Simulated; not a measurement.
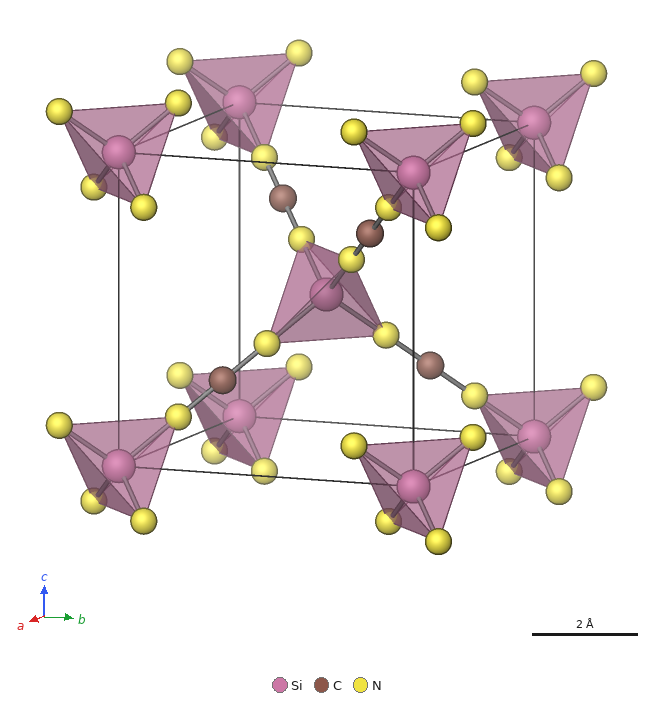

*The starting structure (polyhedral view of the cell of the calculation, seen slightly off an axis; polyhedra are completed across the faces of the cell).*

# Geometry relaxation of SiC₂N₄ (part 1 of 2)

SiC₂N₄ (14 atoms in the cell), computed with DFT, PBE, plane-wave PAW, default files, scalar-relativistic, frozen cores, no spin polarisation.

Its volume is 0.96 times that of the source entry. It belongs to a series of runs on one base structure; here: volume scaled by 0.96, ions relaxed.

Input
```yaml
crystal:
  lattice:
    - [6.1048613688, 0.0, 0.0]
    - [0.0, 6.1048613688, 0.0]
    - [0.0, 0.0, 6.1048613688]
  atoms:
    - { symbol: Si, position: [0.0, 0.0, 0.0] }
    - { symbol: Si, position: [0.5, 0.5, 0.5] }
    - { symbol: C, position: [0.75, 0.75, 0.75] }
    - { symbol: C, position: [0.75, 0.25, 0.25] }
    - { symbol: C, position: [0.25, 0.25, 0.75] }
    - { symbol: C, position: [0.25, 0.75, 0.25] }
    - { symbol: "N", position: [0.8567194644, 0.8567194644, 0.8567194644] }
    - { symbol: "N", position: [0.6432805356, 0.3567194644, 0.3567194644] }
    - { symbol: "N", position: [0.1432805356, 0.1432805356, 0.8567194644] }
    - { symbol: "N", position: [0.3567194644, 0.6432805356, 0.3567194644] }
    - { symbol: "N", position: [0.8567194644, 0.1432805356, 0.1432805356] }
    - { symbol: "N", position: [0.6432805356, 0.6432805356, 0.6432805356] }
    - { symbol: "N", position: [0.1432805356, 0.8567194644, 0.1432805356] }
    - { symbol: "N", position: [0.3567194644, 0.3567194644, 0.6432805356] }
kpoints:
  mp_grid: { grid: [5, 5, 5] }
scf:
  occupations: { method: fermi_dirac, width: 0.02 }
hamiltonian:
  xc: pbe
  pseudopotentials: { kind: paw, frozen_core: stored }
output:
  forces: true
  stress: true
  populations: true
  efg: { quadrupole_moments_barn: { "N": 0.02044 } }
  write_density: true
  write_potential: true
  elf: true
  volumetric_format: npy
relax:
  f_tol: 0.02
  max_steps: 60
```

Hardware: 4 threads of Intel Xeon @ 2.50GHz (Skylake/Cascade Lake), 64 GiB of memory available, shared host.

Run as:
```bash
dft run input.yaml --threads 4 --pin off --max-ram 8192MiB --backend cpu --events-out ev --progress --plain --runs-dir out
```

What the program printed
```
Warning: output.stress: scf.convergence.dr2_threshold = 1e-7 eV (the SCF's general default) is looser than the 1.4e-9 eV advised for a printed stress (1e-10 eV for each atom of the cell: 14). What an SCF threshold leaves in a stress goes as its square root, and in the free energy as the threshold itself, and one threshold admits the most on a small cell: of the crystals measured, under no hybrid functional and no lock of the moments, on runs that ended without the residual-converged pass, on stresses that held no estimate of that error, the worst erred by over 100 MPa in a component at 1e-7 eV an atom and by under 5 at 1e-10. Every solve of this run answers to scf.convergence.dr2_threshold, and the tensor of one is reported: a single SCF on the reported geometry and on this run's grids (its basis.xc_grid and basis.ecutrho_ratio typed), with scf.convergence.dr2_threshold at 1.4e-9 eV or tighter, prints it and tightens no other solve. Else set scf.convergence.dr2_threshold to 1.4e-9 eV or tighter. The threshold is an SCF's pass mark: one that does not reach it within its budget of iterations ends unconverged, or closes short of it on a stop that the run arms, and scf.convergence.dr2_threshold's page says what that costs each kind of run
Engine: dft, x86_64-unknown-linux-gnu
Pseudopotentials: kind: paw
Pseudopotential: Si, paw, valence charge 4, recommended cutoff 420 eV (normal), Si.paw
Pseudopotential: C, paw, valence charge 4, recommended cutoff 420 eV (normal), C.paw
Pseudopotential: N, paw, valence charge 5, recommended cutoff 420 eV (normal), N.paw
Functional definition: PBE
  parameter kappa = 0.804
  parameter beta = 0.06672455060314922
  exchange = pbe_x(kappa = kappa, mu = beta*pi^2/3)
  correlation = pbe_c(beta = beta)
Crystal: 14 atoms, lattice volume = 227.524 Å³
Basis set: ecut = 420 eV, 4457 PW (Γ), exchange–correlation on 90×90×90 points (8 copies of the dense FFT grid, shifted against one another)
Bands: 46, of which v1, the nominal top of the filled ones, is band 32 counted from 1 (31 counted from 0)
Symmetry: 48 space group operations
Space group: Pn-3m (ITA 224), of the structure as read, at distance tolerance 6.1e-5 Å
k-points: 10 of 125
Non-local potential: Si, projectors of the file, l = 0: 2, l = 1: 2, l = 2: 2
Non-local potential: C, projectors of the file, l = 0: 2, l = 1: 2, l = 2: 1
Non-local potential: N, projectors of the file, l = 0: 2, l = 1: 2, l = 2: 1
PAW form: soft (Blöchl's): semilocal exchange-correlation on the pseudo side does not see the compensation charge
PAW one-centre angular grid: Si, 110 points (default); XC on 64 Gauss nodes
PAW one-centre angular grid: C, 110 points (default); XC on 64 Gauss nodes
PAW one-centre angular grid: N, 110 points (default); XC on 64 Gauss nodes
Initial density: superposition of atomic densities (neutral atoms: chi_scale 0, normalization atom), corrected by the library's trained network
Initial wavefunctions: pseudopotential atomic-orbital guess
Functional: x = pbe(κ = 0.804, μ = 0.2195149727645171), c = pbe(β = 0.06672455060314922)
SCF iter   1: F=—  HF=-5341.141526 eV  |F-HF|=—  |Δ(HF+E_count)|=         —  Δρ=6.43e-3  dr2=7.07e-2  ethr=1.77e-3  ⟨swp⟩=8.4  Hψ=2546  notcnv=0  defer=10
preconditioner: auto → Resta (q_TF=auto, 2.208 Å⁻¹)  ε∞=2.6  [insulator: Δε(μ)=4.154 eV  Ē_g=15.530 eV  σ=0.020 eV  W_gap=1.00  n_scr=32 (ndim 8)  ℏωp=19.7 eV  f_vac=0.352  D(μ)=0.00/eV (n_scr^D=0)  ε∞_Penn≈2.6]
SCF iter   2: F=—  HF=-5341.140908 eV  |F-HF|=—  |Δ(HF+E_count)|=   6.18e-4  Δρ=2.98e-3  dr2=1.20e-2  ethr=1.10e-4  ⟨swp⟩=2.7  Hψ=858  notcnv=0  defer=81
SCF iter   3: F=—  HF=-5341.145985 eV  |F-HF|=—  |Δ(HF+E_count)|=   5.08e-3  Δρ=7.50e-4  dr2=9.41e-4  ethr=1.88e-5  ⟨swp⟩=2.0  Hψ=682  notcnv=0  defer=81
SCF iter   4: F=—  HF=-5341.146443 eV  |F-HF|=—  |Δ(HF+E_count)|=   4.58e-4  Δρ=1.87e-4  dr2=6.73e-5  ethr=1.47e-6  ⟨swp⟩=2.0  Hψ=744  notcnv=0  defer=81
iter 5 did not close the SCF: its close was put off for the readings that it lacked (scf_convergence_deferred on its scf_iter line)
SCF iter   5: F=-5341.146513 eV  HF=-5341.146511 eV  |F-HF|=2.10e-6  |Δ(HF+E_count)|=   6.81e-5  Δρ=5.18e-5  dr2=6.43e-6  ethr=1.05e-7  ⟨swp⟩=2.0  Hψ=604  notcnv=0  defer=81
SCF iter   6: F=-5341.146515 eV  HF=-5341.146515 eV  |F-HF|=1.25e-7  |Δ(HF+E_count)|=   4.22e-6  Δρ=8.54e-6  dr2=1.94e-7  ethr=1.01e-8  ⟨swp⟩=8.4  Hψ=3253  notcnv=0
SCF 1 converged in 6 iterations: F = -5341.146515 eV  dr2 = 1.94e-7
  greatest PAW one-centre occupation: 0.845 electrons in one spin orbital (limit 2), on the C atom at site 5 (counted from 0), in its partial waves of l = 1
relax step   1: F+E_penalty+E_count = -5341.14651511 eV  Δ(F+E_penalty+E_count) = +0.000e0 eV  max|allowed force component| = 4.514e-1 eV/Å  Δτ_max = 0.0000 Å  (6 SCF iters, dr2 threshold 1.00e-5 eV, accepted)
Initial density: handed on by an earlier stage of this run
Initial wavefunctions: those handed on with the density
iter 1 solved again at ethr=9.78e-6 eV; its pass at ethr=3.10e-3 eV (dr2=6.26e-3 eV) is discarded
SCF iter   1: F=—  HF=-5341.159142 eV  |F-HF|=—  |Δ(HF+E_count)|=         —  Δρ=1.48e-3  dr2=6.47e-3  ethr=9.78e-6  ⟨swp⟩=2.0  Hψ=1315  notcnv=0  defer=77
preconditioner: auto → Resta (q_TF=auto, 2.208 Å⁻¹)  ε∞=2.6  [insulator: Δε(μ)=4.121 eV  Ē_g=15.478 eV  σ=0.020 eV  W_gap=1.00  n_scr=32 (ndim 8)  ℏωp=19.7 eV  f_vac=0.349  D(μ)=0.00/eV (n_scr^D=0)  ε∞_Penn≈2.6]
SCF iter   2: F=—  HF=-5341.157115 eV  |F-HF|=—  |Δ(HF+E_count)|=   2.03e-3  Δρ=4.68e-4  dr2=2.81e-4  ethr=9.78e-6  ⟨swp⟩=2.0  Hψ=679  notcnv=0  defer=77
SCF iter   3: F=—  HF=-5341.157047 eV  |F-HF|=—  |Δ(HF+E_count)|=   6.75e-5  Δρ=1.39e-4  dr2=1.87e-5  ethr=4.39e-7  ⟨swp⟩=2.0  Hψ=703  notcnv=0  defer=77
SCF iter   4: F=-5341.157044 eV  HF=-5341.157045 eV  |F-HF|=7.51e-7  |Δ(HF+E_count)|=   2.46e-6  Δρ=4.62e-5  dr2=2.80e-6  ethr=1.99e-8  ⟨swp⟩=10.9  Hψ=3261  notcnv=0
SCF 2 converged in 4 iterations: F = -5341.157044 eV  dr2 = 2.80e-6
  greatest PAW one-centre occupation: 0.840 electrons in one spin orbital (limit 2), on the C atom at site 5 (counted from 0), in its partial waves of l = 1
relax step   2: F+E_penalty+E_count = -5341.15704405 eV  Δ(F+E_penalty+E_count) = -1.053e-2 eV  max|allowed force component| = 2.336e-2 eV/Å  Δτ_max = 0.0032 Å  (4 SCF iters, dr2 threshold 1.27e-5 eV, accepted)
SCF iter   1: F=—  HF=-5341.157160 eV  |F-HF|=—  |Δ(HF+E_count)|=         —  Δρ=1.09e-4  dr2=2.06e-5  ethr=3.01e-7  ⟨swp⟩=3.3  Hψ=943  notcnv=0  defer=77
preconditioner: auto → Resta (q_TF=auto, 2.208 Å⁻¹)  ε∞=2.6  [insulator: Δε(μ)=4.128 eV  Ē_g=15.482 eV  σ=0.020 eV  W_gap=1.00  n_scr=32 (ndim 8)  ℏωp=19.7 eV  f_vac=0.349  D(μ)=0.00/eV (n_scr^D=0)  ε∞_Penn≈2.6]
SCF iter   2: F=—  HF=-5341.157074 eV  |F-HF|=—  |Δ(HF+E_count)|=   8.59e-5  Δρ=4.43e-5  dr2=2.24e-6  ethr=3.21e-8  ⟨swp⟩=3.0  Hψ=916  notcnv=0  defer=77
SCF iter   3: F=—  HF=-5341.157074 eV  |F-HF|=—  |Δ(HF+E_count)|=   3.58e-7  Δρ=1.43e-5  dr2=2.82e-7  ethr=3.50e-9  ⟨swp⟩=2.6  Hψ=704  notcnv=0  defer=77
SCF iter   4: F=-5341.157074 eV  HF=-5341.157074 eV  |F-HF|=1.05e-8  |Δ(HF+E_count)|=   3.01e-8  Δρ=3.07e-6  dr2=3.45e-8  ethr=1.56e-10  ⟨swp⟩=8.9  Hψ=2807  notcnv=0
SCF 3 converged in 4 iterations: F = -5341.157074 eV  dr2 = 3.45e-8
  greatest PAW one-centre occupation: 0.840 electrons in one spin orbital (limit 2), on the N atom at site 13 (counted from 0), in its partial waves of l = 0
relax step   3: F+E_penalty+E_count = -5341.15707367 eV  Δ(F+E_penalty+E_count) = -2.961e-5 eV  max|allowed force component| = 4.227e-4 eV/Å  Δτ_max = 0.0002 Å  (4 SCF iters, accepted)
```

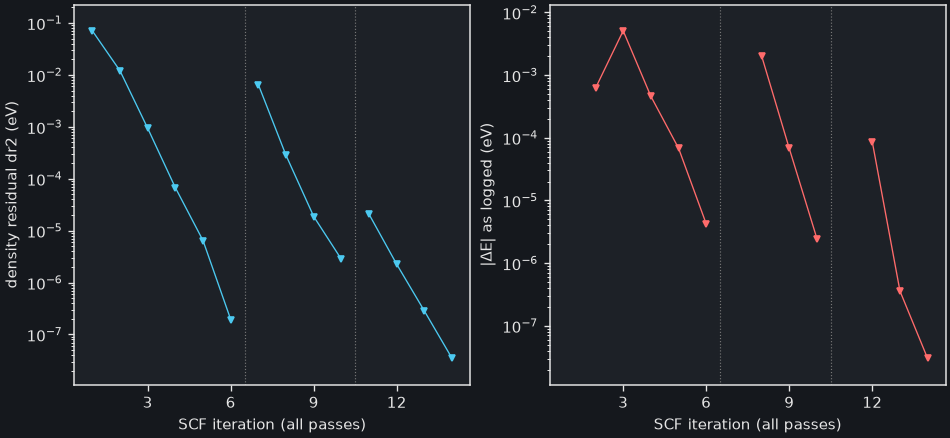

*Convergence of the self-consistent field: density residual dr2 and size of the energy change against the SCF iteration. The dotted lines part the SCF passes of the relaxation: geometry steps, rejected trials and re-solves on a re-selected basis.*

The passes take 6, 4 and 4 iterations.

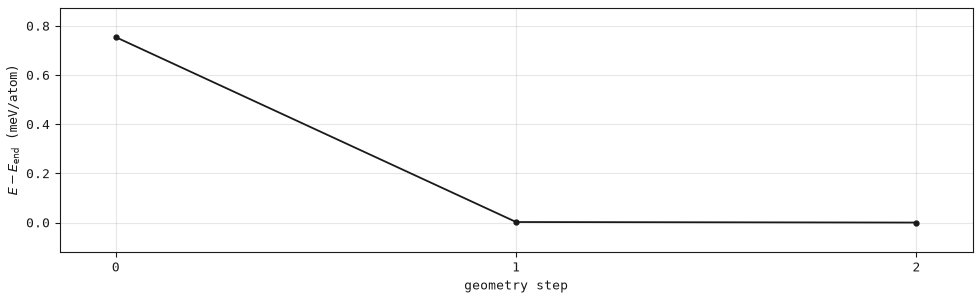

*Progress of the relaxation, step by step (the first geometry is step 0 here and step 1 in the log).*

The atoms keep their places (all moves are under 0.005 Å). The cell stays as it was. The space group stays Pn-3m (No. 224). After 2 geometry steps the energy has fallen by 0.8 meV per atom. Largest force component: 0.45 eV/Å at the start, 0.00042 eV/Å at the end.

```
NSCF: frozen V_eff on 10 k-points
the band table was solved once a step of the walk had ended and its energy, with any forces and stress, was formed, with the checks that follow a solve (2574 applications of the Hamiltonian). They found nothing against the state; the energy, forces and stress were not computed again (output.eigenvalues in the input reference)
SCF converged after 4 iterations
Free energy (F): -5341.157074 eV
Harris-Foulkes:  -5341.157074 eV  (|F-HF|=1.05e-8)
Internal energy: -5341.157074 eV  (E = F + TS)
E sigma→0 (E₀):  -5341.157074 eV
Fermi energy:    3.047177 eV
--- Per-component energies (eV) ---
  E_band       = -488.721881
  E_kinetic    = 1591.164779
  E_local      = -4949.612964  (includes V_loc(G=0)·N_el)
  E_nonlocal   = 567.380782
  E_hartree    = 1734.483364
  E_xc         = -795.552747
  E_vxc        = -956.561565  (∫ρ·V_xc dr)
  E_paw        = -2463.241143  (= ΣΔE_a)
  E_vpaw       = -210.066818  (= ΣTr[D̂ρ^β])
  E_aug_tail   = 0.000966  (compensation charges beyond the density's cutoff)
  E_ewald      = -1025.780111
  E_smearing   = -0.000000  (= −TS)
  E_closure    = 0.000000  (closes the sum)
  Σ components = -5341.157074   (vs F -5341.157074, Δ=0.00e0)
--- Forces (eV/Å), atoms counted from 1 ---
  atom   1  Si     0.00000000     0.00000000    -0.00000000
  atom   2  Si     0.00000000     0.00000000    -0.00000000
  atom   3  C      0.00000000     0.00000000    -0.00000000
  atom   4  C      0.00000000    -0.00000000    -0.00000000
  atom   5  C     -0.00000000     0.00000000    -0.00000000
  atom   6  C      0.00000000    -0.00000000     0.00000000
  atom   7  N      0.00042266     0.00042266     0.00042266
  atom   8  N     -0.00042266     0.00042266     0.00042266
  atom   9  N     -0.00042266    -0.00042266     0.00042266
  atom  10  N      0.00042266    -0.00042266     0.00042266
  atom  11  N      0.00042266    -0.00042266    -0.00042266
  atom  12  N     -0.00042266    -0.00042266    -0.00042266
  atom  13  N     -0.00042266     0.00042266    -0.00042266
  atom  14  N      0.00042266     0.00042266    -0.00042266
  max |Σ_I F_I| component: 5.42e-18 eV/Å
--- Stress (GPa, compression-positive) ---
       47.996698       0.000000      -0.000000
        0.000000      47.996698       0.000000
        0.000000       0.000000      47.996698
  P = ⅓ Tr σ = 47.9967 GPa (479.967 kbar)
--- PAW observables at the nuclei: V_zz in 10²¹ V/m², potentials from the cell's mean, atoms counted from 1 ---
  atom   1  Si V_zz =    -0.000000   η = 0.0000   by run symmetry: forbidden
            electrostatic potential = -1354.945193 V   contact ρ = none
  atom   2  Si V_zz =    -0.000000   η = 0.0000   by run symmetry: forbidden
            electrostatic potential = -1354.945193 V   contact ρ = none
  atom   3  C  V_zz =    -3.051575   η = 0.0000   by run symmetry: allowed
            electrostatic potential = -407.984044 V   contact ρ = none
  atom   4  C  V_zz =    -3.051575   η = 0.0000   by run symmetry: allowed
            electrostatic potential = -407.984044 V   contact ρ = none
  atom   5  C  V_zz =    -3.051575   η = 0.0000   by run symmetry: allowed
            electrostatic potential = -407.984044 V   contact ρ = none
  atom   6  C  V_zz =    -3.051575   η = 0.0000   by run symmetry: allowed
            electrostatic potential = -407.984044 V   contact ρ = none
  atom   7  N  V_zz =    +2.245309   η = 0.0000   by run symmetry: allowed   C_q = +1.1097 MHz
            electrostatic potential = -508.990572 V   contact ρ = none
  atom   8  N  V_zz =    +2.245309   η = 0.0000   by run symmetry: allowed   C_q = +1.1097 MHz
            electrostatic potential = -508.990572 V   contact ρ = none
  atom   9  N  V_zz =    +2.245309   η = 0.0000   by run symmetry: allowed   C_q = +1.1097 MHz
            electrostatic potential = -508.990572 V   contact ρ = none
  atom  10  N  V_zz =    +2.245309   η = 0.0000   by run symmetry: allowed   C_q = +1.1097 MHz
            electrostatic potential = -508.990572 V   contact ρ = none
  atom  11  N  V_zz =    +2.245309   η = 0.0000   by run symmetry: allowed   C_q = +1.1097 MHz
            electrostatic potential = -508.990572 V   contact ρ = none
  atom  12  N  V_zz =    +2.245309   η = 0.0000   by run symmetry: allowed   C_q = +1.1097 MHz
            electrostatic potential = -508.990572 V   contact ρ = none
  atom  13  N  V_zz =    +2.245309   η = 0.0000   by run symmetry: allowed   C_q = +1.1097 MHz
            electrostatic potential = -508.990572 V   contact ρ = none
  atom  14  N  V_zz =    +2.245309   η = 0.0000   by run symmetry: allowed   C_q = +1.1097 MHz
            electrostatic potential = -508.990572 V   contact ρ = none
--- Band table (eV; the first three rows and the last of 10) ---
  k-point 0: bands = ["-18.5542", "-17.8989", "-17.8989", "-17.8989", "-17.1688", "-16.0638", "-16.0638", "-16.0638", "-11.6336", "-10.4577", "-7.7736", "-7.7736", "-7.7736", "-7.1444", "-7.1444", "-7.1444", "-5.0692", "-5.0692", "-4.4350", "-4.4350", "-4.4350", "-4.1046", "-4.1046", "-4.1046", "-1.3545", "-1.3545", "-1.3545", "-1.3006", "-1.3006", "0.9614", "0.9614", "0.9614", "5.0898", "5.9522", "5.9522", "5.9522", "6.8165", "6.8165", "8.8820", "8.8820", "8.8820", "9.4303", "9.4303", "9.7341", "9.7341", "9.7341"]
  k-point 1: bands = ["-18.5145", "-18.0158", "-17.8988", "-17.8988", "-17.0157", "-16.1552", "-16.0640", "-16.0640", "-11.5272", "-10.5847", "-7.7968", "-7.7968", "-7.6899", "-7.1891", "-7.1104", "-7.1104", "-5.0178", "-5.0013", "-4.5057", "-4.4389", "-4.4389", "-4.2377", "-4.1519", "-4.1519", "-1.3352", "-1.2900", "-1.1897", "-1.1897", "-1.0739", "0.7232", "0.7669", "0.7669", "5.2975", "6.0129", "6.1966", "6.1966", "6.6820", "7.1130", "8.0215", "8.9278", "8.9278", "9.4361", "9.4941", "9.4941", "9.5104", "9.8708"]
```

The run behind this (14 atoms in its input) needed 7.7 s (wall time) on 4 threads of Intel Xeon Platinum 8259CL (Skylake/Cascade Lake). The machine was shared, so the time is rough. The program was a development build.
